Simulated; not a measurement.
# Neighbours in BaOsO₃, shell by shell

BaOsO₃ (space group Pm3̄m, No. 221), with a = 3.986 Å. The picture shows the structure after relaxing cell and atoms with PBEsol.

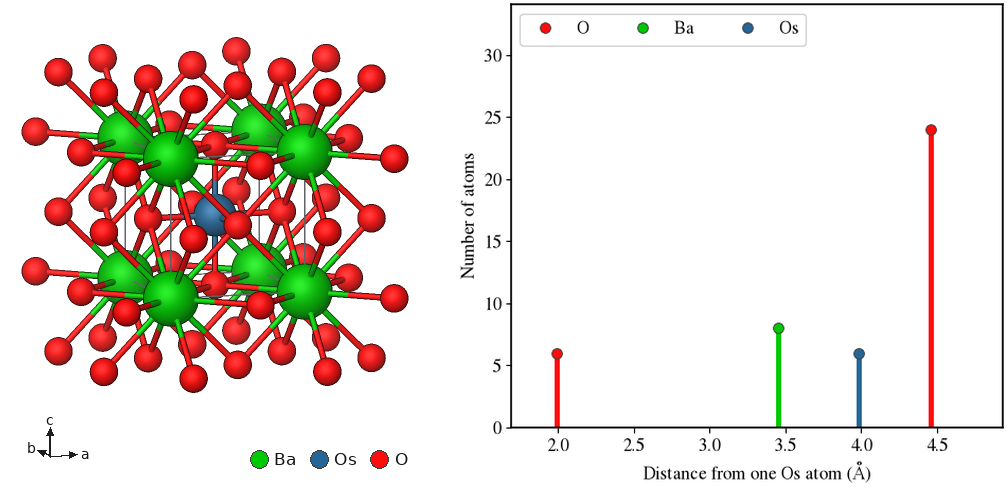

Counting outward from one Os, the atoms come in shells: 6 O at 1.99 Å, 8 Ba at 3.45 Å, 6 Os at 3.99 Å and 24 O at 4.46 Å. A pair distribution function has its peaks at these distances, each broadened by the atoms' motion. The nearest other Os atoms lie 3.99 Å away, 2.00 times as far as the first shell.

```
distance (Å)  element  atoms
       1.993        O      6
       3.452       Ba      8
       3.986       Os      6
       4.456        O     24
```

The run says nothing on whether this crystal structure is the stable one.

Measured cost: 6.5 s on 4 threads of Arm Neoverse V1, shared host (cell relaxation, PBEsol, BaOsO3, 5 atoms, k-mesh 12×12×12, cutoff 420 eV).
